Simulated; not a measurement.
# H_i (bond centre, by F) in NaLaF4 (P1), charge −1

One charge state (−1) of a hydrogen interstitial in NaLaF4 (P1), run in a cell of 72 host atoms with 1 H put in.

Method: plane-wave PAW DFT, PBEsol; relaxation and single points of a defect supercell at fixed charge in a uniform background.

**1. The structure**

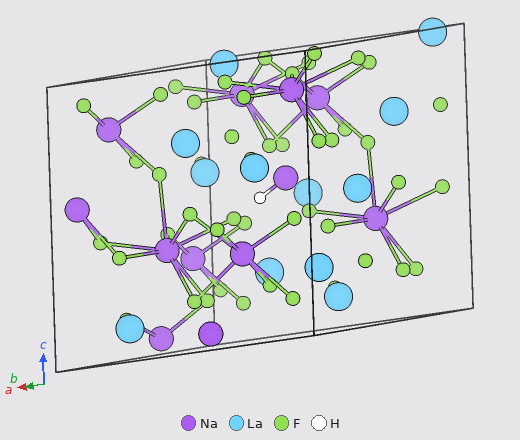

Start, viewed from a free direction; sodium purple, lanthanum blue, fluorine green, hydrogen white. Bonds to atoms that aren't drawn are left out.

The cell holds 73 atoms: 12 Na, 12 La, 48 F and 1 H. Cell: a = 10.630 Å, b = 9.770 Å, c = 9.759 Å, α = 101.8°, β = 90.2°, γ = 90.0°. It derives from NaLaF4 (space group P1). Nearest the centre at fractional (0.422, 0.423, 0.519): H73 at 0.00 Å, Na1 at 1.18 Å, F39 at 1.22 Å, F49 at 2.28 Å, F61 at 2.28 Å, F29 at 2.84 Å, F42 at 2.87 Å, La23 at 2.91 Å. The cell carries charge −1.

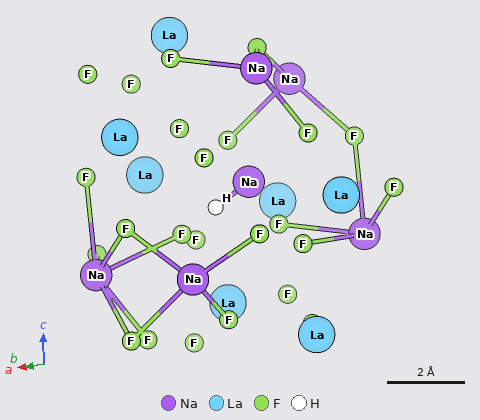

The atoms within 5 Å of the centre.

Known beforehand: the electronic dielectric constant, principal values (2.46, 2.47, 2.57), and the static one, principal values (8.80, 9.09, 15.68), computed on the host (DFPT, PBEsol).

The cell's shortest repeat is 9.8 Å.

**2. Geometry, PBEsol**

Each atom starts 0.05 Å or so off its site in a random direction. Forces are taken at one point at (¼, ¼, ¼). The cell holds 1 electron more than the neutral one, with a uniform background that keeps it neutral on the whole.

qm1.relax/input.yaml

```yaml
crystal:
  lattice:
    - [-0.02526621, 8.61811788, 6.22362966]
    - [6.16833309, -4.42122477, 6.15307717]
    - [6.14437863, 4.4282739, -6.15502554]
  atoms:
    - { symbol: Na, position: [0.32437409, 0.41515784, 0.5756916] }
    - { symbol: Na, position: [0.32437409, 0.91515784, 0.0756916] }
    - { symbol: Na, position: [0.82437409, 0.41515784, 0.0756916] }
    - { symbol: Na, position: [0.82437409, 0.91515784, 0.5756916] }
    - { symbol: Na, position: [0.34344639, 0.17068403, 0.8358364] }
    - { symbol: Na, position: [0.34344639, 0.67068403, 0.3358364] }
    - { symbol: Na, position: [0.84344639, 0.17068403, 0.3358364] }
    - { symbol: Na, position: [0.84344639, 0.67068403, 0.8358364] }
    - { symbol: Na, position: [0.16837973, 0.11372586, 0.38420126] }
    - { symbol: Na, position: [0.16837973, 0.61372586, 0.88420126] }
    - { symbol: Na, position: [0.66837973, 0.11372586, 0.88420126] }
    - { symbol: Na, position: [0.66837973, 0.61372586, 0.38420126] }
    - { symbol: La, position: [0.49795306, 0.49663214, 0.00504259] }
    - { symbol: La, position: [0.49795306, 0.99663214, 0.50504259] }
    - { symbol: La, position: [0.99795306, 0.49663214, 0.50504259] }
    - { symbol: La, position: [0.99795306, 0.99663214, 0.00504259] }
    - { symbol: La, position: [0.00200562, 0.24717922, 0.75168542] }
    - { symbol: La, position: [0.00200562, 0.74717922, 0.25168542] }
    - { symbol: La, position: [0.50200562, 0.24717922, 0.25168542] }
    - { symbol: La, position: [0.50200562, 0.74717922, 0.75168542] }
    - { symbol: La, position: [0.16483388, 0.36756009, 0.13344806] }
    - { symbol: La, position: [0.16483388, 0.86756009, 0.63344806] }
    - { symbol: La, position: [0.66483388, 0.36756009, 0.63344806] }
    - { symbol: La, position: [0.66483388, 0.86756009, 0.13344806] }
    - { symbol: F, position: [0.1850295, 0.12067647, 0.65414347] }
    - { symbol: F, position: [0.1850295, 0.62067647, 0.15414347] }
    - { symbol: F, position: [0.6850295, 0.12067647, 0.15414347] }
    - { symbol: F, position: [0.6850295, 0.62067647, 0.65414347] }
    - { symbol: F, position: [0.18221622, 0.39138511, 0.38586953] }
    - { symbol: F, position: [0.18221622, 0.89138511, 0.88586953] }
    - { symbol: F, position: [0.68221622, 0.39138511, 0.88586953] }
    - { symbol: F, position: [0.68221622, 0.89138511, 0.38586953] }
    - { symbol: F, position: [0.01866479, 0.19578882, 0.19288619] }
    - { symbol: F, position: [0.01866479, 0.69578882, 0.69288619] }
    - { symbol: F, position: [0.51866479, 0.19578882, 0.69288619] }
    - { symbol: F, position: [0.51866479, 0.69578882, 0.19288619] }
    - { symbol: F, position: [0.02118465, 0.42890785, 0.95898118] }
    - { symbol: F, position: [0.02118465, 0.92890785, 0.45898118] }
    - { symbol: F, position: [0.52118465, 0.42890785, 0.45898118] }
    - { symbol: F, position: [0.52118465, 0.92890785, 0.95898118] }
    - { symbol: F, position: [0.29751168, 0.17192842, 0.1620789] }
    - { symbol: F, position: [0.29751168, 0.67192842, 0.6620789] }
    - { symbol: F, position: [0.79751168, 0.17192842, 0.6620789] }
    - { symbol: F, position: [0.79751168, 0.67192842, 0.1620789] }
    - { symbol: F, position: [0.29415693, 0.40264812, 0.93662195] }
    - { symbol: F, position: [0.29415693, 0.90264812, 0.43662195] }
    - { symbol: F, position: [0.79415693, 0.40264812, 0.43662195] }
    - { symbol: F, position: [0.79415693, 0.90264812, 0.93662195] }
    - { symbol: F, position: [0.37697411, 0.19038638, 0.44534775] }
    - { symbol: F, position: [0.37697411, 0.69038638, 0.94534775] }
    - { symbol: F, position: [0.87697411, 0.19038638, 0.94534775] }
    - { symbol: F, position: [0.87697411, 0.69038638, 0.44534775] }
    - { symbol: F, position: [0.37736083, 0.44868851, 0.20915407] }
    - { symbol: F, position: [0.37736083, 0.94868851, 0.70915407] }
    - { symbol: F, position: [0.87736083, 0.44868851, 0.70915407] }
    - { symbol: F, position: [0.87736083, 0.94868851, 0.20915407] }
    - { symbol: F, position: [0.49438018, 0.24550823, 1.00164867] }
    - { symbol: F, position: [0.49438018, 0.74550823, 0.50164867] }
    - { symbol: F, position: [0.99438018, 0.24550823, 0.50164867] }
    - { symbol: F, position: [0.99438018, 0.74550823, 1.00164867] }
    - { symbol: F, position: [0.48159977, 0.48922867, 0.74781073] }
    - { symbol: F, position: [0.48159977, 0.98922867, 0.24781073] }
    - { symbol: F, position: [0.98159977, 0.48922867, 0.24781073] }
    - { symbol: F, position: [0.98159977, 0.98922867, 0.74781073] }
    - { symbol: F, position: [0.13300658, 0.42948456, 0.68539601] }
    - { symbol: F, position: [0.13300658, 0.92948456, 0.18539601] }
    - { symbol: F, position: [0.63300658, 0.42948456, 0.18539601] }
    - { symbol: F, position: [0.63300658, 0.92948456, 0.68539601] }
    - { symbol: F, position: [0.13691999, 0.17442769, 0.93415522] }
    - { symbol: F, position: [0.13691999, 0.67442769, 0.43415522] }
    - { symbol: F, position: [0.63691999, 0.17442769, 0.43415522] }
    - { symbol: F, position: [0.63691999, 0.67442769, 0.93415522] }
    - { symbol: H, position: [0.42166, 0.422529, 0.518846] }
  host:
    repeats: [1, 1, 1]
    atoms:
      - { symbol: Na, position: [0.32437409, 0.41515784, 0.5756916] }
      - { symbol: Na, position: [0.32437409, 0.91515784, 0.0756916] }
      # ... 70 more atoms of the perfect host
total_charge: -1
basis:
  ecutwfc: 420
  xc_grid: 2
hamiltonian:
  xc: pbesol
kpoints:
  mp_grid: { grid: [1, 1, 1], shift: [0.25, 0.25, 0.25] }
scf:
  occupations: { method: fixed }
  max_iter: 60
output:
  forces: true
  charged_corrections:
    epsilon: [[2.47, 0.0, 0.0], [0.0, 2.5, -0.05], [0.0, -0.05, 2.53]]
    static_epsilon: [[9.07, 0.02, -0.16], [0.02, 10.99, -3.19], [-0.16, -3.19, 13.51]]
    defect_position: [0.42166, 0.422529, 0.518846]
relax:
  f_tol: 0.02
  max_steps: 80
  random_displacement: { amplitude: 0.05, seed: 7198 }
checkpoint:
  write: "../qm1.relax.run"
  compress: false
  write_wavefunctions: true
  write_every: 100000
```

Command:

```
dft run input.yaml --threads 4 --pin off --max-ram 7536MiB --backend cpu --events-out ev --progress --plain --runs-dir out
```

Numbers of over 12 decimals in the logs are rounded to 6 here.

The program printed:

```text
[... repeated set-up lines and file paths are left out, and long positions are rounded to six places ...]
Engine: dft, x86_64-unknown-linux-gnu
Pseudopotentials: kind: paw
Pseudopotential: Na, paw, valence charge 9, recommended cutoff 420 eV (normal), Na.paw
Pseudopotential: La, paw, valence charge 11, recommended cutoff 420 eV (normal), La.paw
Pseudopotential: F, paw, valence charge 7, recommended cutoff 420 eV (normal), F.paw
Pseudopotential: H, paw, valence charge 1, recommended cutoff 420 eV (normal), H.paw
Functional definition: PBEsol
  exchange = pbesol_x
  correlation = pbesol_c
Crystal: 73 atoms, lattice volume = 992.090 Å³
Basis set: ecut = 420 eV, 19377 PW (Γ), exchange–correlation on 144×144×144 points (8 copies of the dense FFT grid, shifted against one another)
Bands: 362, of which v1, the nominal top of the filled ones, is band 289 counted from 1 (288 counted from 0)
Symmetry: 1 space group operations
k-points: 1
Non-local potential: Na, projectors of the file, l = 0: 3, l = 1: 2, l = 2: 1
Non-local potential: La, projectors of the file, l = 0: 3, l = 1: 2, l = 2: 2, l = 3: 3
Non-local potential: F, projectors of the file, l = 0: 2, l = 1: 2, l = 2: 1
Non-local potential: H, projectors of the file, l = 0: 2, l = 1: 1
PAW form: soft (Blöchl's): semilocal exchange-correlation on the pseudo side does not see the compensation charge
PAW frozen core: Na, regenerated for the run's functional, and the local potential with it (the file was generated under x = pbe(κ = 0.804, μ = 0.219515), c = pbe(β = 0.066725))
PAW frozen core: La, regenerated for the run's functional, and the local potential with it (the file was generated under x = pbe(κ = 0.804, μ = 0.219515), c = pbe(β = 0.066725))
PAW frozen core: F, regenerated for the run's functional, and the local potential with it (the file was generated under x = pbe(κ = 0.804, μ = 0.219515), c = pbe(β = 0.066725))
PAW one-centre angular grid: Na, 110 points (default); XC on 64 Gauss nodes
PAW one-centre angular grid: La, 590 points (default); XC on 64 Gauss nodes
PAW one-centre angular grid: F, 110 points (default); XC on 64 Gauss nodes
PAW one-centre angular grid: H, 110 points (default); XC on 64 Gauss nodes
Initial density: superposition of atomic densities (neutral atoms scaled as one to the charged cell's electrons: chi_scale 0, normalization atom), corrected by the library's trained network
Initial wavefunctions: pseudopotential atomic-orbital guess
Functional: x = pbesol(κ = 0.804, μ = 0.123457), c = pbesol(β = 0.046)
SCF iter   1: F=—  HF=-130197.264102 eV  |F-HF|=—  |Δ(HF+E_count)|=         —  Δρ=2.39e-2  dr2=7.22e0  ethr=1.77e-3  ⟨swp⟩=3.0  Hψ=1016  notcnv=0  defer=46
preconditioner: auto → Resta (q_TF=auto, 2.493 Å⁻¹)  ε∞=4.3  [insulator: Δε(μ)=0.738 eV  Ē_g=15.002 eV  n_scr=254 (ndim 8)  ℏωp=27.1 eV  f_vac=0.088  ε∞_Penn≈4.3]
SCF iter   2: F=—  HF=-130195.933657 eV  |F-HF|=—  |Δ(HF+E_count)|=    1.33e0  Δρ=4.39e-2  dr2=3.22e1  ethr=1.25e-3  ⟨swp⟩=2.0  Hψ=547  notcnv=0  defer=65  recentre
SCF iter   3: F=—  HF=-130196.331586 eV  |F-HF|=—  |Δ(HF+E_count)|=   3.98e-1  Δρ=1.23e-2  dr2=3.49e0  ethr=1.25e-3  ⟨swp⟩=2.0  Hψ=680  notcnv=0  defer=45
SCF iter   4: F=—  HF=-130196.129852 eV  |F-HF|=—  |Δ(HF+E_count)|=   2.02e-1  Δρ=9.39e-3  dr2=1.52e0  ethr=6.04e-4  ⟨swp⟩=3.0  Hψ=678  notcnv=0  defer=51
SCF iter   5: F=—  HF=-130195.998581 eV  |F-HF|=—  |Δ(HF+E_count)|=   1.31e-1  Δρ=8.03e-3  dr2=1.48e0  ethr=2.62e-4  ⟨swp⟩=1.0  Hψ=386  notcnv=0  defer=71
SCF iter   6: F=—  HF=-130195.920349 eV  |F-HF|=—  |Δ(HF+E_count)|=   7.82e-2  Δρ=3.21e-2  dr2=2.23e1  ethr=2.57e-4  ⟨swp⟩=3.0  Hψ=1044  notcnv=0  defer=51  recentre
SCF iter   7: F=—  HF=-130195.836818 eV  |F-HF|=—  |Δ(HF+E_count)|=   8.35e-2  Δρ=6.22e-3  dr2=8.18e-1  ethr=2.57e-4  ⟨swp⟩=3.0  Hψ=321  notcnv=0  defer=70
SCF iter   8: F=—  HF=-130195.842035 eV  |F-HF|=—  |Δ(HF+E_count)|=   5.22e-3  Δρ=3.77e-2  dr2=2.94e1  ethr=1.42e-4  ⟨swp⟩=3.0  Hψ=1024  notcnv=0  defer=51  recentre
SCF iter   9: F=—  HF=-130195.740503 eV  |F-HF|=—  |Δ(HF+E_count)|=   1.02e-1  Δρ=3.10e-2  dr2=2.09e1  ethr=1.42e-4  ⟨swp⟩=3.0  Hψ=332  notcnv=0  defer=71
SCF iter  10: F=—  HF=-130195.656493 eV  |F-HF|=—  |Δ(HF+E_count)|=   8.40e-2  Δρ=3.26e-3  dr2=2.13e-1  ethr=1.42e-4  ⟨swp⟩=3.0  Hψ=335  notcnv=0  defer=70
SCF iter  11: F=—  HF=-130195.632248 eV  |F-HF|=—  |Δ(HF+E_count)|=   2.42e-2  Δρ=2.98e-2  dr2=2.06e1  ethr=3.68e-5  ⟨swp⟩=5.0  Hψ=629  notcnv=0  defer=71  recentre
SCF iter  12: F=—  HF=-130195.611383 eV  |F-HF|=—  |Δ(HF+E_count)|=   2.09e-2  Δρ=2.33e-3  dr2=8.43e-2  ethr=3.68e-5  ⟨swp⟩=3.0  Hψ=427  notcnv=0  defer=71
SCF iter  13: F=—  HF=-130195.642445 eV  |F-HF|=—  |Δ(HF+E_count)|=   3.11e-2  Δρ=1.98e-2  dr2=7.51e0  ethr=1.46e-5  ⟨swp⟩=5.0  Hψ=1043  notcnv=0  defer=71  recentre
SCF iter  14: F=—  HF=-130195.608492 eV  |F-HF|=—  |Δ(HF+E_count)|=   3.40e-2  Δρ=1.94e-3  dr2=7.37e-2  ethr=1.46e-5  ⟨swp⟩=4.0  Hψ=1036  notcnv=0  defer=71
SCF iter  15: F=—  HF=-130195.599323 eV  |F-HF|=—  |Δ(HF+E_count)|=   9.17e-3  Δρ=1.40e-3  dr2=4.00e-2  ethr=1.28e-5  ⟨swp⟩=4.0  Hψ=333  notcnv=0  defer=71
SCF iter  16: F=—  HF=-130195.596277 eV  |F-HF|=—  |Δ(HF+E_count)|=   3.05e-3  Δρ=1.21e-3  dr2=3.23e-2  ethr=6.91e-6  ⟨swp⟩=3.0  Hψ=776  notcnv=0  defer=71
[...]
relax step   5: F+E_penalty+E_count = -130202.68134796 eV  Δ(F+E_penalty+E_count) = -7.094e-1 eV  max|allowed force component| = 5.661e-1 eV/Å  Δτ_max = 0.1992 Å  (6 SCF iters, dr2 threshold 1.00e-4 eV, accepted)
relax step   6: F+E_penalty+E_count = -130203.02386365 eV  Δ(F+E_penalty+E_count) = -3.425e-1 eV  max|allowed force component| = 4.268e-1 eV/Å  Δτ_max = 0.1949 Å  (6 SCF iters, dr2 threshold 3.55e-5 eV, accepted)
relax step   7: F+E_penalty+E_count = -130203.22057427 eV  Δ(F+E_penalty+E_count) = -1.967e-1 eV  max|allowed force component| = 3.862e-1 eV/Å  Δτ_max = 0.2000 Å  (6 SCF iters, dr2 threshold 2.02e-5 eV, accepted)
relax step   8: F+E_penalty+E_count = -130203.41243021 eV  Δ(F+E_penalty+E_count) = -1.919e-1 eV  max|allowed force component| = 2.620e-1 eV/Å  Δτ_max = 0.1956 Å  (6 SCF iters, dr2 threshold 8.47e-5 eV, accepted)
relax step   9: F+E_penalty+E_count = -130203.53627983 eV  Δ(F+E_penalty+E_count) = -1.238e-1 eV  max|allowed force component| = 1.444e-1 eV/Å  Δτ_max = 0.2000 Å  (7 SCF iters, dr2 threshold 3.16e-5 eV, accepted)
relax step  10: F+E_penalty+E_count = -130203.58504524 eV  Δ(F+E_penalty+E_count) = -4.877e-2 eV  max|allowed force component| = 7.494e-2 eV/Å  Δτ_max = 0.2000 Å  (7 SCF iters, dr2 threshold 6.34e-6 eV, accepted)
relax step  11: F+E_penalty+E_count = -130203.58754432 eV  Δ(F+E_penalty+E_count) = -2.499e-3 eV  max|allowed force component| = 1.229e-1 eV/Å  Δτ_max = 0.1450 Å  (8 SCF iters, dr2 threshold 1.51e-6 eV, accepted)
relax step  12: F+E_penalty+E_count = -130203.59818078 eV  Δ(F+E_penalty+E_count) = -1.064e-2 eV  max|allowed force component| = 3.269e-2 eV/Å  Δτ_max = 0.0874 Å  (7 SCF iters, dr2 threshold 4.06e-6 eV, accepted)
relax step  13: F+E_penalty+E_count = -130203.59959246 eV  Δ(F+E_penalty+E_count) = -1.412e-3 eV  max|allowed force component| = 3.249e-2 eV/Å  Δτ_max = 0.0325 Å  (8 SCF iters, accepted)
[...]
relax step  14: F+E_penalty+E_count = -130203.60007747 eV  Δ(F+E_penalty+E_count) = -4.850e-4 eV  max|allowed force component| = 1.831e-2 eV/Å  Δτ_max = 0.0179 Å  (7 SCF iters, accepted)
NSCF: frozen V_eff on 1 k-points
the band table was solved once a step of the walk had ended and its energy, with any forces and stress, was formed, with the checks that follow a solve (1358 applications of the Hamiltonian). They found nothing against the state; [...]
SCF converged after 7 iterations
Free energy (F): -130203.600077 eV
Harris-Foulkes:  -130203.600077 eV  (|F-HF|=3.20e-10)
Internal energy: -130203.600077 eV  (E = F + TS)
E sigma→0 (E₀):  -130203.600077 eV
Fermi energy:    7.577555 eV
--- Per-component energies (eV) ---
  E_band       = -4035.279097
  E_kinetic    = 13708.437476
  E_local      = -44244.703312  (includes V_loc(G=0)·N_el)
  E_nonlocal   = 6105.931003
  E_hartree    = 16050.581086
  E_xc         = -5939.979309
  E_vxc        = -7288.421236  (∫ρ·V_xc dr)
  E_paw        = -76288.068950  (= ΣΔE_a)
  E_vpaw       = -4417.774763  (= ΣTr[D̂ρ^β])
  E_aug_tail   = 0.096745  (compensation charges beyond the density's cutoff)
  E_ewald      = -39600.622501
  E_core_change = 4.727685  (= ΣΔE_core)
  E_smearing   = -0.000000  (= −TS)
  E_closure    = -0.000000  (closes the sum)
  E_deformation_potential = -15.593688  (in the stress; not in F)
  Σ components = -130203.600077   (vs F -130203.600077, Δ=0.00e0)
--- Forces (eV/Å), atoms counted from 1 ---
  atom   1  Na     0.00524751     0.00337751    -0.00399457
  atom   2  Na     0.00061230     0.00060193    -0.00079392
  [... 16 atoms left out ...]
  atom  19  La    -0.01156005    -0.01156169     0.01831467
  [... 3 atoms left out ...]
  atom  23  La     0.01104038     0.00963032     0.00699499
  [... 5 atoms left out ...]
  atom  29  F      0.00589261     0.00049591    -0.00185080
  [... 9 atoms left out ...]
  atom  39  F     -0.00017845    -0.00522907    -0.00597707
  [... 2 atoms left out ...]
  atom  42  F     -0.00574755     0.00113865    -0.00064248
  [... 6 atoms left out ...]
  atom  49  F      0.00630953    -0.00019124     0.00101670
  [... 3 atoms left out ...]
  atom  53  F     -0.00393653    -0.00310214     0.01184761
  [... 7 atoms left out ...]
  atom  61  F     -0.00530502    -0.00448812    -0.00169697
  [... 11 atoms left out ...]
  atom  73  H      0.00569017     0.00013244    -0.00884324
  max |Σ_I F_I| component: 2.41e-5 eV/Å
--- Charged-cell corrections in eV (Makov–Payne, q = -1.000 e, ε = [[9.070, 0.020, -0.160], [0.020, 10.990, -3.190], [-0.160, -3.190, 13.510]]) ---
  F (periodic)     = -130203.600077  (uncorrected; the corrections below are reported, never added to it)
  E_corr1          = +0.185932  (monopole, q²α_M/2ε̄L, of the cell on which ε is isotropic)
  F Makov-Payne    = -130203.414146  (F + E_corr1; no measured alignment; for a localised charge, not one spread in a band: unchecked)
  no potential alignment in this run, which stands beside a crystal: run the host's input off dft write-host-input, and read the two finished runs by dft place-levels (neither reads a slab, a wire or a sheet, whose cell leaves a vacuum)
--- Band table (eV) ---
  k-point 0: bands = ["-43.3403", "-43.3194", "-43.3124", "-43.2930", [... 354 left out ...] "10.7863", "10.7956", "10.8023", "10.8068"]
--- Relaxed structure (14 steps of the walk, 14 accepted, 0 SCFs on fresh bases) ---
  F+E_penalty+E_count = -130203.60007747 eV   max|allowed force component| = 1.831e-2 eV/Å
  atoms:
    - { symbol: Na, position: [0.325305, 0.403569, 0.595078] }
    - { symbol: Na, position: [0.327040, 0.914065, 0.081492] }
    [... 16 atoms left out ...]
    - { symbol: La, position: [0.491871, 0.267702, 0.267574] }
    [... 3 atoms left out ...]
    - { symbol: La, position: [0.673937, 0.365998, 0.635260] }
    [... 5 atoms left out ...]
    - { symbol: F, position: [0.144938, 0.359495, 0.371542] }
    [... 9 atoms left out ...]
    - { symbol: F, position: [0.568886, 0.442692, 0.459109] }
    [... 2 atoms left out ...]
    - { symbol: F, position: [0.302594, 0.674885, 0.665463] }
    [... 6 atoms left out ...]
    - { symbol: F, position: [0.375996, 0.182150, 0.456979] }
    [... 3 atoms left out ...]
    - { symbol: F, position: [0.374330, 0.454876, 0.176415] }
    [... 7 atoms left out ...]
    - { symbol: F, position: [0.489330, 0.490425, 0.743456] }
    [... 11 atoms left out ...]
    - { symbol: H, position: [0.357941, 0.425689, 0.395617] }
```

Elapsed: 2.3 min, on 4 threads of Intel Xeon 6975P-C (Granite Rapids), shared host; peak memory 2.3 GiB; 8.4 min of CPU time.

[end of part 1 of 2]

[Logs are printed without paths, hosts, clocks, repeated set-up lines and the standing remarks that a program may print on its own settings, such as how far it seeks lower states.]

[Hosts, paths, dates, database ids (printed as entryN), source tags and the programs' standing remarks are cut or masked in the printed files.]

[A defect's name tells the site on which it was built; relaxed atoms can leave that site.]

[For some hosts the program warned that the k-mesh of the response run may be too coarse for force constants and the static dielectric constant; such warnings are not shown here.]
